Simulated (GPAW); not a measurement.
**AgI: optical spectrum from first principles**

Aim: the dielectric function of AgI, and the optical constants that follow from it. The cell comes from an older database entry, whose edges can differ from later determinations, mostly by under a per cent.

Main program and level: GPAW 26.7.0; DFT, PBE, plane-wave PAW (GPAW data sets), scalar-relativistic, RPA, optical limit.

The database entry behind the starting cell differs from later determinations by our own check (about 0.3 % short), so it need not match the best structure at ambient conditions.

## 1. Set-up

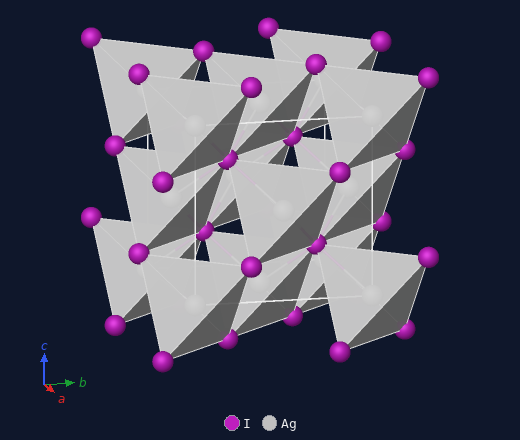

The cell as given, slightly off an axis (iodine pink, silver light grey). This picture shows the conventional cell, with its axes. Some periodic images of atoms are drawn too.

## 2. Ground state

First the ground state: is it a metal or has it a gap?

This step: DFT, PBE, plane-wave PAW (GPAW data sets), scalar-relativistic, ground state (GPAW 26.7.0).

Contents of gs.py:

```python
from ase import Atoms
from ase.dft.bandgap import bandgap
from gpaw import GPAW, PW, FermiDirac

atoms = Atoms(['I', 'Ag'],
              cell=[[0.000000000000, 3.236500000000, 3.236500000000],
                    [3.236500000000, 0.000000000000, 3.236500000000],
                    [3.236500000000, 3.236500000000, 0.000000000000]],
              scaled_positions=[[0.750000000000, 0.750000000000, 0.750000000000],
                                [0.000000000000, 0.000000000000, 0.000000000000]],
              pbc=[True, True, True])
atoms.calc = GPAW(mode=PW(500), xc='PBE', kpts={'size': (6, 6, 6), 'gamma': True},
                  occupations=FermiDirac(0.05), maxiter=150, txt='gs.txt')
print('energy (eV)', atoms.get_potential_energy())
print('Fermi level (eV)', atoms.calc.get_fermi_level())
print('valence electrons', atoms.calc.get_number_of_electrons())
print('gap (eV)', bandgap(atoms.calc, output=None)[0])
print('direct gap (eV)', bandgap(atoms.calc, direct=True, output=None)[0])
atoms.calc.write('gs.gpw')
```

Command:

```
> OMP_NUM_THREADS=1 python gs.py
```

Numbers of over 12 decimals in the logs are rounded to 6 here.

What it wrote:

```text
__  _  _
 | _ |_)|_||  |
 |__||  | ||/\| - 26.7.0

Versions:
  Python: 3.12.14
  ASE:    3.29.0
  Numpy:  2.5.5
  Scipy:  1.18.1
  Libxc:  7.0.0

Input parameters:
  mode=PW(ecut=500.0),
  kpts=MonkhorstPack(size=(6, 6, 6), gamma=True),
  maxiter=150,
  occupations=Occupations(name='fermi-dirac', width=0.05, fixmagmom=False),
  xc=XC(name='PBE')

Diagonalizing LCAO Hamiltonian
Converting LCAO to pw mode

                      I

       Ag

Atoms  # Å, Bohr magnetons
|   | symbol |        x |        y |        z |    initial magnetic moments |
| 0 |      I | 4.854750 | 4.854750 | 4.854750 | ( 0.0000,  0.0000,  0.0000) |
| 1 |     Ag | 0.000000 | 0.000000 | 0.000000 | ( 0.0000,  0.0000,  0.0000) |

Unit cell  # Å
| periodic |        x |        y |        z |  lengths |    angles |
|      yes | 0.000000 | 3.236500 | 3.236500 | 4.577102 | 60.000000 |
|      yes | 3.236500 | 0.000000 | 3.236500 | 4.577102 | 60.000000 |
|      yes | 3.236500 | 3.236500 | 0.000000 | 4.577102 | 60.000000 |

Number of symmetries: 24
Symmetry operations  # r_c * U_cc + t_c -> r_c
|    | kind |            matrix            |
|  0 |  E   |  1, 0, 0,  0, 1, 0,  0, 0, 1 |
|  1 |  σ   |  1, 0, 0,  0, 0, 1,  0, 1, 0 |
|  2 |  σ   |  1, 0,-1,  0, 1,-1,  0, 0,-1 |
|  3 |  C3  |  1, 0,-1,  0, 0,-1,  0, 1,-1 |
|  4 |  C3  |  1,-1, 0,  0,-1, 1,  0,-1, 0 |
|  5 |  σ   |  1,-1, 0,  0,-1, 0,  0,-1, 1 |
|  6 |  σ   |  0, 1, 0,  1, 0, 0,  0, 0, 1 |
|  7 |  C3  |  0, 1, 0,  0, 0, 1,  1, 0, 0 |
|  8 |  C2  |  0, 1,-1,  1, 0,-1,  0, 0,-1 |
|  9 |  S4  |  0, 1,-1,  0, 0,-1,  1, 0,-1 |
| 10 |  C3  |  0, 0, 1,  1, 0, 0,  0, 1, 0 |
| 11 |  σ   |  0, 0, 1,  0, 1, 0,  1, 0, 0 |
| 12 |  S4  |  0, 0,-1,  1, 0,-1,  0, 1,-1 |
| 13 |  C3  |  0, 0,-1,  0, 1,-1,  1, 0,-1 |
| 14 |  S4  |  0,-1, 1,  1,-1, 0,  0,-1, 0 |
| 15 |  C2  |  0,-1, 1,  0,-1, 0,  1,-1, 0 |
| 16 |  C3  |  0,-1, 0,  1,-1, 0,  0,-1, 1 |
| 17 |  S4  |  0,-1, 0,  0,-1, 1,  1,-1, 0 |
| 18 |  S4  | -1, 1, 0, -1, 0, 1, -1, 0, 0 |
| 19 |  C3  | -1, 1, 0, -1, 0, 0, -1, 0, 1 |
| 20 |  C3  | -1, 0, 1, -1, 1, 0, -1, 0, 0 |
| 21 |  S4  | -1, 0, 1, -1, 0, 0, -1, 1, 0 |
| 22 |  σ   | -1, 0, 0, -1, 1, 0, -1, 0, 1 |
| 23 |  C2  | -1, 0, 0, -1, 0, 1, -1, 1, 0 |

BZ-sampling:
  Number of BZ points: 216
  Number of IBZ points: 16

  Monkhorst-Pack size: [6, 6, 6]
  Monkhorst-Pack shift: [0.083333, 0.083333, 0.083333]

K-points  # in reciprocal-cell coordinates
|     |                                coordinates |     weight |
|   0 | (  0.00000000,   0.00000000,   0.00000000) | 0.00462963 |
|   1 | (  0.16666667,   0.16666667,   0.00000000) | 0.02777778 |
|   2 | (  0.16666667,   0.16666667,   0.16666667) | 0.03703704 |
|   3 | (  0.33333333,   0.16666667,   0.16666667) | 0.05555556 |
|   4 | (  0.33333333,   0.33333333,  -0.33333333) | 0.05555556 |
|   5 | (  0.33333333,   0.33333333,   0.00000000) | 0.02777778 |
|   6 | (  0.33333333,   0.33333333,   0.16666667) | 0.11111111 |
|   7 | (  0.33333333,   0.33333333,   0.33333333) | 0.03703704 |
|   8 | (  0.50000000,   0.33333333,  -0.33333333) | 0.11111111 |
|   9 | (  0.50000000,   0.33333333,  -0.16666667) | 0.05555556 |
| ... |                                            |            |
|  15 | (  0.50000000,   0.50000000,   0.50000000) | 0.01851852 |

Plane wave coefficients: 1759
Cutoff: 500.0 eV

Spin-components: 1 (collinear spins)
Bands:           16
Projectors:      11
Spin-degeneracy: 2
Datatype:        complex128

Parallelization:
  kpt:    1
  domain: 1
  band:   1

Density:
  Valence electrons: 24.0
  Components: 1
  Grid points: [24 24 24]
  Charge: 0.0  # |e|

Potential:
  Grid points: [24 24 24]

species:
  I:
    name:    Iodine
    id:
    Z:       53.0
    valence: 7
    core:    46
    charge:  0.0  # [|e|]
    compensation charges:
      type: gauss
      rc: 0.37  # [Å]
      lmax: 2
    cutoffs:
      filter: 2.06  # [Å]
      core: 2.90  # [Å]
    projectors
    | kind |    occ | energy [eV] | rcut [Å] |
    |   5s |  2.000 |     -17.382 |    1.164 |
    |   5p |  5.000 |      -7.088 |    1.164 |
    |    s |        |       9.829 |    1.164 |
    |    p |        |      20.123 |    1.164 |
    |    d |        |       0.000 |    1.164 |

    Using partial waves for I as LCAO basis

  Ag:
    name:    Silver
    id:
    Z:       47.0
    valence: 17
    core:    30
    charge:  0.0  # [|e|]
    compensation charges:
      type: gauss
      rc: 0.40  # [Å]
      lmax: 2
    cutoffs:
      filter: 2.35  # [Å]
      core: 2.19  # [Å]
    projectors
    | kind |    occ | energy [eV] | rcut [Å] |
    |   5s |  1.000 |      -4.401 |    1.286 |
    |   4p |  6.000 |     -58.577 |    1.328 |
    |   5p |  0.000 |      -0.738 |    1.328 |
    |   4d | 10.000 |      -7.446 |    1.180 |
    |    s |        |      22.811 |    1.286 |
    |    d |        |      19.766 |    1.180 |

    Using partial waves for Ag as LCAO basis

Reference energy: -338138.622020  # eV

eigensolver:
  PPCG
  Converge bands: occupied
  niter=2

density mixing:
  MSR1-Mixer
  Pratt-step length: 0.05
  Maximum mixing coefficient: 0.75
  Old densities: 10
  SVD Regularization: 0.005
  Good broyden scale: 1.0
  Trust region scale: 1.0
  Backstep threshold: 4.0
  History deletion threshold: 6.0
  Fourier metric: weight=20.0, sigma=0.015

occupation numbers:
  Fermi-Dirac:
    width: 0.0500  # eV

poisson solver:
  ecut: 4000.0  # eV

xc functional:
  name: PBE with 2 nearest neighbor stencil

convergence criteria:
- Maximum [total energy] change in last 3 cyles: 0.0005 eV / valence electron
- Maximum integral of absolute [dens]ity change: 0.0001 electrons / valence electron
- Maximum integral of absolute [eigenst]ate change: 4e-08 eV^2 / valence electron
maximum number of iterations: 150

SCF iterations
|iter     |      energy | eigst |  dens |
|iter:   1||   -4.919478 | -0.55 |       |
|iter:   2||   -4.901367 | -2.71 | -1.61 |
|iter:   3||   -4.849119 | -1.97 | -1.65 |
|iter:   4||   -4.847434 | -3.21 | -2.00 |
|iter:   5||   -4.847495c| -4.00 | -2.34 |
|iter:   6||   -4.847514c| -5.73 | -3.34 |
|iter:   7||   -4.847518c| -6.79 | -3.74 |
|iter:   8||   -4.847518c| -7.53c| -4.85c|

Converged in 8 steps
SCF loop duration: 6.582 s (0.823 s/step)
Energy contributions relative to reference atoms: (reference = -338138.622020)

Energy contributions:
  Kinetic:          10.254138
  Coulomb:         -10.044694
  Zero:              0.078703
  External:          0.000000
  Xc:               -5.135664
  Entropy:          -0.000000
  Spinorbit:         0.000000
  ----------------------------
  Free energy:      -4.847518
  Extrapolated:     -4.847518

dipole moment: (-15.058898, -15.058898, -15.058898)  # |e|*Ang

Fermi level: 3.856
Eigenvalues  # (at kpt = [0.000, 0.000, 0.000])
| band index |      eig [eV] | occ [0-2] |
|          0 |       -50.960 |     2.000 |
|        ... |               |           |
|          4 |        -1.122 |     2.000 |
|          5 |        -1.122 |     2.000 |
|          6 |        -1.122 |     2.000 |
|          7 |         0.057 |     2.000 |
|          8 |         0.057 |     2.000 |
|          9 |         3.157 |     2.000 |
|         10 |         3.157 |     2.000 |
|         11 |         3.157 |     2.000 |
|         12 |         4.494 |     0.000 |
|         13 |         8.895 |     0.000 |
|         14 |         8.895 |     0.000 |
|         15 |         8.895 |     0.000 |

Gap: 1.337 eV
Transition (v -> c):
  (s=0, k=0, n=11, [0.00, 0.00, 0.00]) -> (s=0, k=0, n=12, [0.00, 0.00, 0.00])
No difference between direct/indirect transitions

--- standard output ---
energy (eV) -4.847518
Fermi level (eV) 3.855531
valence electrons 24.0
gap (eV) 1.337191
direct gap (eV) 1.337191
```

The job ended after 8.1 s (1 thread of Arm Neoverse V1, shared host; peak memory 0.15 GiB).

This step gave:

* energy: -4.848 eV
* Fermi energy: 3.856 eV
* gap on the k-mesh: 1.337 eV
* direct gap on the mesh: 1.337 eV
* electrons: 24

There is a gap, 1.34 eV on this mesh (points off the mesh can give less), so no carriers' term is needed.

## 3. Bands for the response

At the fixed density, many empty bands are solved on the mesh of the response, since the spectrum sums over them.

This step: DFT, PBE, plane-wave PAW (GPAW data sets), scalar-relativistic, bands at fixed density (GPAW 26.7.0).

Contents of nscf.py:

```python
from ase.dft.bandgap import bandgap
from gpaw import GPAW, FermiDirac

calc = GPAW('gs.gpw').fixed_density(kpts={'size': (9, 9, 9), 'gamma': True}, nbands=50, convergence={'bands': 44},
                                    occupations=FermiDirac(0.001), txt='nscf.txt')
print('gap (eV)', bandgap(calc, output=None)[0])
print('direct gap (eV)', bandgap(calc, direct=True, output=None)[0])
print('top band over the Fermi level (eV)', min(calc.get_eigenvalues(kpt=k)[43] for k in range(len(calc.get_ibz_k_points()))) - calc.get_fermi_level())
calc.write('full.gpw', mode='all')
```

Command:

```
> OMP_NUM_THREADS=1 python nscf.py
```

What it wrote:

```text
Diagonalizing LCAO Hamiltonian
Converting LCAO to pw mode
convergence criteria:
- Maximum integral of absolute [eigenst]ate change: 4e-08 eV^2 / valence electron
maximum number of iterations: 150

SCF iterations
|iter     |      energy | eigst |  dens |
|iter:   1||             | +3.59 |       |
|iter:   2||             | +2.17 |       |
|iter:   3||             | +1.15 |       |
|iter:   4||             | -0.12 |       |
|iter:   5||             | -1.24 |       |
|iter:   6||             | -2.27 |       |
|iter:   7||             | -3.11 |       |
|iter:   8||             | -4.00 |       |
|iter:   9||             | -4.82 |       |
|iter:  10||             | -5.67 |       |
|iter:  11||             | -6.42 |       |
|iter:  12||             | -7.10 |       |
|iter:  13||             | -7.68c|       |
SCF steps: 13
  __  _  _
 | _ |_)|_||  |
 |__||  | ||/\| - 26.7.0

Versions:
  Python: 3.12.14
  ASE:    3.29.0
  Numpy:  2.5.5
  Scipy:  1.18.1
  Libxc:  7.0.0

Input parameters:
  mode=PW(ecut=500.0),
  convergence={'bands': 44},
  gpts=array([24, 24, 24]),
  kpts=MonkhorstPack(size=(9, 9, 9), gamma=True),
  maxiter=150,
  nbands=50,
  occupations=Occupations(name='fermi-dirac', width=0.001, fixmagmom=False),
  parallel={},
  xc=XC(name='PBE')

--- standard output ---
gap (eV) 1.337191
direct gap (eV) 1.337191
top band over the Fermi level (eV) 30.339226
```

Wall time 68 s (1 thread); peak memory 0.21 GiB.

## 4. Dielectric function, RPA

Local fields let the induced charge screen the field inside the cell, which as a rule lowers ε, most along directions where the density is uneven.

This step: DFT, PBE, plane-wave PAW (GPAW data sets), scalar-relativistic, RPA, optical limit (GPAW 26.7.0).

Contents of df.py:

```python
from gpaw.response.df import DielectricFunction

df = DielectricFunction('full.gpw', frequencies={'type': 'nonlinear', 'domega0': 0.03, 'omega2': 8},
                        ecut=50,
                        eta=0.15,
                        nbands=44,
                        txt='df.txt')
for direction in ['x', 'z']:
    df.get_dielectric_function(xc='RPA', direction=direction, filename=f'df_{direction}.csv')
```

Command:

```
> OMP_NUM_THREADS=1 python df.py
```

What it wrote:

```text
Using integrator: PointIntegrator
NonLinearFrequencyDescriptor(from 0.000 to 88.070 eV, 529 points)
Nonperiodic BCs:  [False False False]
Using integrator: PointIntegrator
NonLinearFrequencyDescriptor(from 0.000 to 88.070 eV, 529 points)
Nonperiodic BCs:  [False False False]

Calculating chi0 body with:
    Ground state adapter containing:
    Number of spins: 1
    Number of kpoints: 729
    Number of irreducible kpoints: 35
    Number of completely occupied states: 12
    Number of partially occupied states: 12

    Linear response parametrization:
    q_c: [0.0, 0.0, 0.0]
    Number of frequency points: 529
    Planewave cutoff: 50.0
    Number of bands: 44
    Number of planewaves: 59
    Broadening (eta): 0.15

Integrating chi0 body.

Symmetries of q_c:
    Direct symmetries (Uq -> q): 24
    Indirect symmetries (TUq -> q): 24
In total 48 allowed symmetries.

35 groups of equivalent kpoints. 95.198903% reduction.

Integral kind: spectral function

Calculating chi0 optical extensions with:
    Ground state adapter containing:
    Number of spins: 1
    Number of kpoints: 729
    Number of irreducible kpoints: 35
    Number of completely occupied states: 12
    Number of partially occupied states: 12

    Linear response parametrization:
    Number of frequency points: 529
    Planewave cutoff: 50.0
    Number of bands: 44
    Number of planewaves: 59
    Broadening (eta): 0.15
Integrating chi0 head and wings.

Symmetries of q_c:
    Direct symmetries (Uq -> q): 24
    Indirect symmetries (TUq -> q): 24
In total 48 allowed symmetries.

35 groups of equivalent kpoints. 95.198903% reduction.

Integral kind: spectral function wings
```

Wall time 12 s (1 thread); peak memory 0.31 GiB.

This step gave:

| Property | Result |
| --- | --- |
| electronic dielectric constant ε∞, mean over x, y and z (by symmetry where fewer were run) | 5.037 |
| main peak of Im epsilon, first axis | 5.509 eV |

The Im ε, E ∥ x or z has structure finer than the step of the table below, so its rows give means over 1 eV, whole bins alone (the curve runs from 0 to 14.0 eV). Peaks (eV: height): 3.8: 4.15, 5.5: 6.30, 6.9: 5.28.

Values under the direct gap are tails of Lorentzian lines. Table of Im ε, E ∥ x or z by photon energy; means over each step:

```csv
photon energy (eV),"Im ε, E ∥ x or z"
1,0.308
2,1.12
3,2.24
4,3.27
5,4.06
6,4.72
7,4.74
8,3.83
9,2.29
10,1.96
11,1.50
12,1.00
13,0.792
```

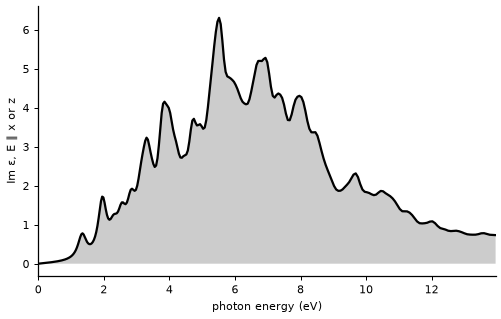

Im ε, E ∥ x or z against photon energy.

The Re ε, E ∥ x or z by photon energy:

| photon energy (eV) | Re ε, E ∥ x or z |
| --- | --- |
| 0 | 5.04 |
| 1 | 5.42 |
| 2 | 5.29 |
| 3 | 5.93 |
| 4 | 4.10 |
| 5 | 4.47 |
| 6 | 2.09 |
| 7 | 0.698 |
| 8 | -0.00935 |
| 9 | -0.617 |
| 10 | -0.217 |
| 11 | -0.367 |
| 12 | -0.0276 |
| 13 | 0.175 |

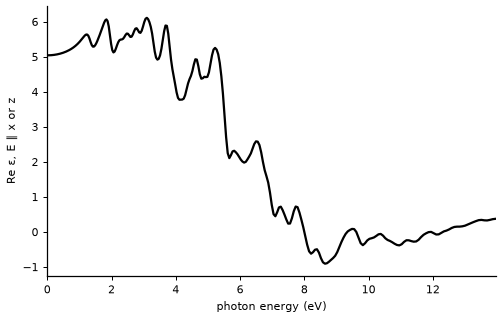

Re ε, E ∥ x or z, plotted against photon energy.

The reflectivity at normal incidence, E ∥ x or z has structure finer than the step of the table below, so its rows give means over 1 eV, whole bins alone (the curve runs from 0 to 14.0 eV). Peaks (eV: height): 3.8: 22.2, 5.5: 28.0, 7.0: 28.5, 8.6: 32.4, 9.8: 25.1, 11.0: 25.2.

Reflectivity at normal incidence, E ∥ x or z against photon energy; means over each step:

| photon energy (eV) | reflectivity at normal incidence, E ∥ x or z (%) |
| --- | --- |
| 1 | 15.8 |
| 2 | 17.0 |
| 3 | 18.9 |
| 4 | 19.1 |
| 5 | 21.4 |
| 6 | 23.3 |
| 7 | 26.1 |
| 8 | 27.8 |
| 9 | 26.7 |
| 10 | 22.0 |
| 11 | 23.4 |
| 12 | 18.5 |
| 13 | 12.0 |

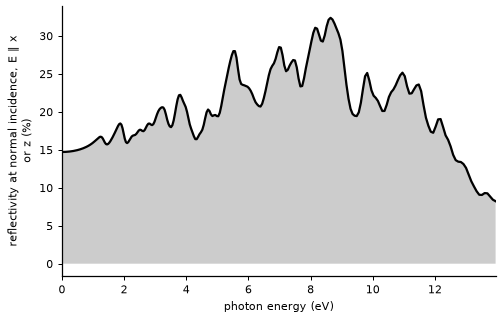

Reflectivity at normal incidence, E ∥ x or z, plotted against photon energy.

The Im ε, E ∥ x or z has structure finer than the step of the table below, so its rows give means over 0.5 eV, whole bins alone (the curve runs from 0 to 14.0 eV). Peaks (eV: height): without local fields 3.85: 4.31, 5.47: 8.16, 6.66: 8.31; with local fields 3.85: 4.15, 5.51: 6.30, 6.93: 5.28.

Values under the direct gap are tails of Lorentzian lines. Im ε, E ∥ x or z against photon energy; means over each step:

```csv
photon energy (eV),without local fields,with local fields
0.5,0.0544,0.0525
1.0,0.240,0.239
1.5,0.622,0.625
2.0,1.29,1.30
2.5,1.45,1.44
3.0,2.26,2.20
3.5,3.04,2.92
4.0,3.83,3.73
4.5,3.27,3.02
5.0,4.41,3.71
5.5,7.19,5.59
6.0,6.19,4.55
6.5,7.38,4.54
7.0,7.13,4.87
7.5,5.68,4.04
8.0,4.62,4.07
8.5,3.10,3.16
9.0,2.25,2.11
9.5,2.51,2.12
10.0,1.99,1.88
10.5,1.88,1.80
11.0,1.39,1.48
11.5,1.11,1.16
12.0,1.03,1.04
12.5,0.913,0.864
13.0,0.833,0.786
13.5,0.833,0.762
```

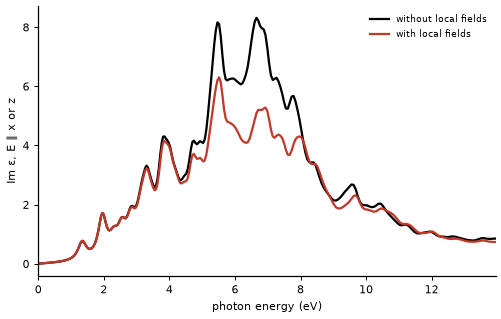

Im ε, E ∥ x or z against photon energy.

Values under the direct gap are tails of Lorentzian lines. Loss function −Im 1/ε at q → 0, E ∥ x or z against energy loss; read off at these points:

| energy loss (eV) | loss function −Im 1/ε at q → 0, E ∥ x or z |
| --- | --- |
| 0.0 | 0 |
| 1.0 | 0.00646 |
| 2.0 | 0.0535 |
| 3.0 | 0.0501 |
| 4.0 | 0.122 |
| 5.0 | 0.109 |
| 6.0 | 0.180 |
| 7.0 | 0.193 |
| 8.0 | 0.233 |
| 9.0 | 0.450 |
| 9.2 | 0.528 |
| 10.0 | 0.537 |
| 11.0 | 0.653 |
| 12.0 | 0.921 |
| 13.0 | 1.22 |

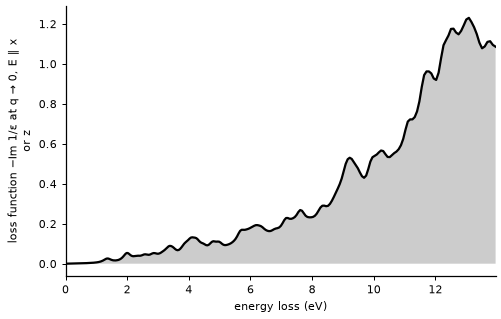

Loss function −Im 1/ε at q → 0, E ∥ x or z, plotted against energy loss.

From ε follow the optical constants at some laser and lamp lines:

| wavelength (nm) | n | k | R (%) | 1/α |
| --- | --- | --- | --- | --- |
| 1550 | 2.29 | 0.023 | 15.4 | 5.4 µm |
| 1064 | 2.37 | 0.082 | 16.5 | 1.0 µm |
| 800 | 2.33 | 0.108 | 16.1 | 588 nm |
| 450 | 2.43 | 0.352 | 18.3 | 102 nm |
| 405 | 2.51 | 0.439 | 19.7 | 73 nm |
| 248 | 2.25 | 0.777 | 19.4 | 25 nm |
| 193 | 1.91 | 1.093 | 20.9 | 14 nm |

Below the direct gap, k and the depth come from the tails of the Lorentzian lines, not from transitions.

Rows near the edge hang on the gap, which this functional as a rule makes too small, and phonon-assisted absorption is left out.

## 5. Summary of results

```json
{
  "electronic dielectric constant ε∞, mean over x, y and z (by symmetry where fewer were run) (RPA)": "5.04",
  "main peak of Im epsilon, first axis": "5.51 eV"
}
```

What this shows: At this level (PBE, RPA) AgI has ε∞ = 5.04 and n = 2.29 at 1550 nm, and Im ε peaks at 5.5 eV. On the mesh the gap is 1.34 eV and the least direct gap 1.34 eV. Local fields change the static value along x from 5.63 to 5.04 (-11 %). Distinct maxima of Im ε, read by a parabola through the highest points, lie at 3.85 eV (4.2), 5.51 eV (6.3), 6.91 eV (5.3) and 7.96 eV (4.3). Excitons and phonon-assisted transitions are missing; PBE gaps are as a rule too small, which pulls the onset down and ε∞ up. Spin-orbit coupling is left out although heavy atoms are present. The sum runs over mesh points, so small or evenly spaced maxima can still be ripples of the mesh. In this version of GPAW the matrix elements of the optical limit are incomplete, which can lower ε − 1 by up to a tenth where first-row anions or d states rule, and shift it by more in d metals.

[Machine, clock and banner lines and Python warnings are left out of the logs.]

[Logs are printed without paths, hosts, clocks, repeated set-up lines and the standing remarks that a program may print on its own settings, such as how far it seeks lower states.]

[Hosts, paths, dates, database ids (printed as entryN), source tags and the programs' standing remarks are cut or masked in the printed files.]
